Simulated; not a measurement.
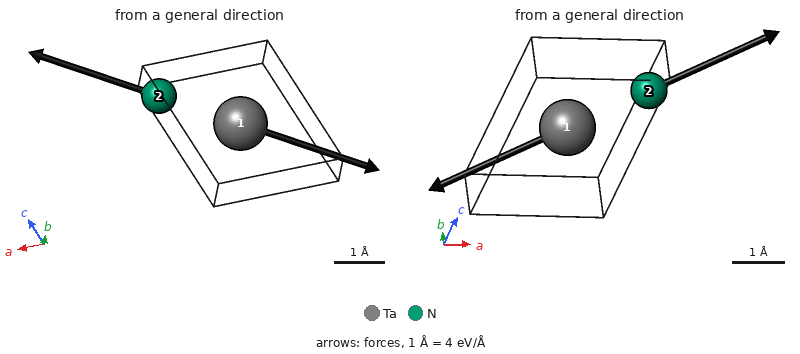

The figure gives a spheres-only picture of the atoms, viewed from two general directions. Atoms at the boundary of the simulation cell (the box) are drawn once for each face, edge or corner they touch. The arrows are the computed forces on the atoms.

System: TaN. The numbers come from DFT PBE, scalar-relativistic, plane waves, PAW, using plane waves up to 420 eV, the zone sampled with 18×18×18 points, Gaussian smearing of 0.02 eV, no spin polarisation.

Do the forces show a relaxed structure?

No. The atoms still feel forces of up to about 9.8 eV/Å, far above a usual threshold of 0.01 to 0.03 eV/Å.

On which atom is the force largest?

Ta1 and N2, about 9.8 eV/Å.

It goes back to a structure as deposited in the Crystallography Open Database. The cell was then strained or its atoms displaced on purpose. A calculation with the program used it as input.

Timing: the PBE single point behind this (2 atoms in its input) took 30 s of wall time on one thread of Intel Xeon at 2.5 GHz (Skylake/Cascade Lake), with a peak memory of 0.46 GiB. The host was shared, and the program was a development build.
